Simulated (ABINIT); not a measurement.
# The band structure of NaHO

NaHO (space group R3m, No. 160), with a = 3.811 Å and c = 7.622 Å. The bands below were calculated in ABINIT with the LDA functional (a plane-wave cutoff of 1034 eV). Dots are the computed points. Zero is the top of the valence band.

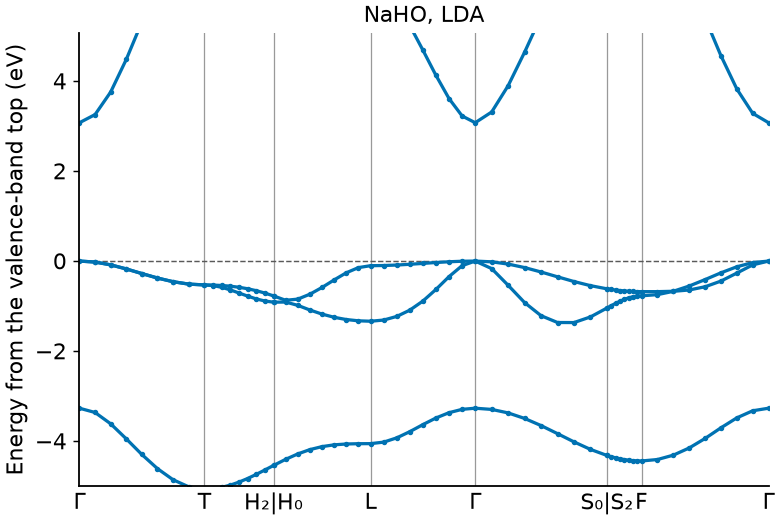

Both band edges lie at Γ on this path. The gap is 3.07 eV and direct on this path, to within 0.01 eV. The top valence bands (2 of them) reach down to −1.4 eV. Gaps from LDA tend to fall short of measured ones, often by a third or more. The run says nothing on whether this crystal structure is the stable one.

```
point  highest filled (eV)  lowest empty (eV)  difference (eV)
    Γ                 0.00               3.07             3.07
    T                −0.53               7.00             7.53
   H₂                −0.77               8.13             8.90
   H₀                −0.77               8.13             8.90
    L                −0.10               6.18             6.28
   S₀                −0.62               7.75             8.37
   S₂                −0.62               7.75             8.37
    F                −0.68               7.90             8.58
```

Some of these levels lie outside the frame of the plot.

Measured cost of this study's runs, whether or not they are used above (ABINIT, LDA, NaHO, 3 atoms, cutoff 38 Ha), all on 4 MPI ranks of Intel Xeon Platinum 8488C (Sapphire Rapids), shared host:

| run | k-mesh | wall time |
| --- | --- | --- |
| SCF | 6×6×6 | 8.6 s |
| bands | – | 7 s |

Each time is that of one step. Some steps read the files of earlier runs, which need not all be listed here.
